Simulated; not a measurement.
# How the atoms sit in LaMnO₃

LaMnO₃ (space group Pm3̄m, No. 221); a = 3.878 Å. This is the relaxed structure, by PBE with D3(BJ) dispersion.

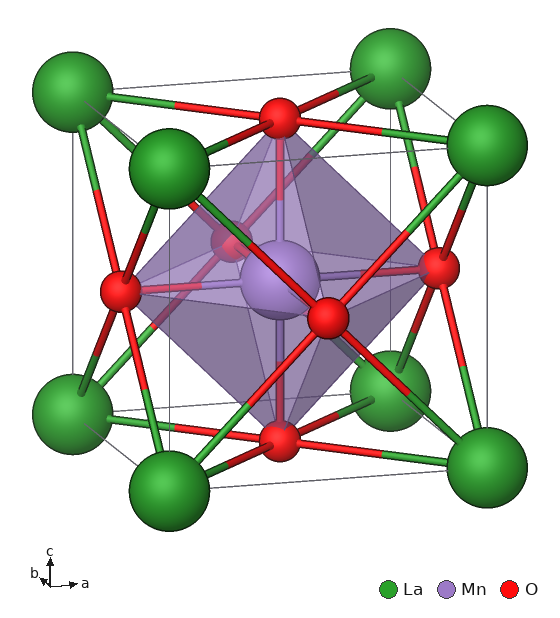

The Mn atoms sit inside the shaded polyhedra. The frame is the conventional cell.

Each La has twelve O neighbours, 2.74 Å away, at the corners of a regular cuboctahedron. Around each Mn lie six O, at the corners of a regular octahedron, 1.94 Å away. The LaO₁₂ cuboctahedra share faces and corners with one another. The MnO₆ octahedra share corners with one another. Each O is bound to four La and two Mn. The bonds link all atoms into one three-dimensional net.

With 1 formula unit in a cell of 58.3 Å³ the density is 6.89 g/cm³.

Measured cost: 16 s on 4 threads of Arm Neoverse V2, shared host (cell relaxation, PBE+D3(BJ), spin-polarised, LaMnO3, 5 atoms, k-mesh 8×8×8, cutoff 420 eV).
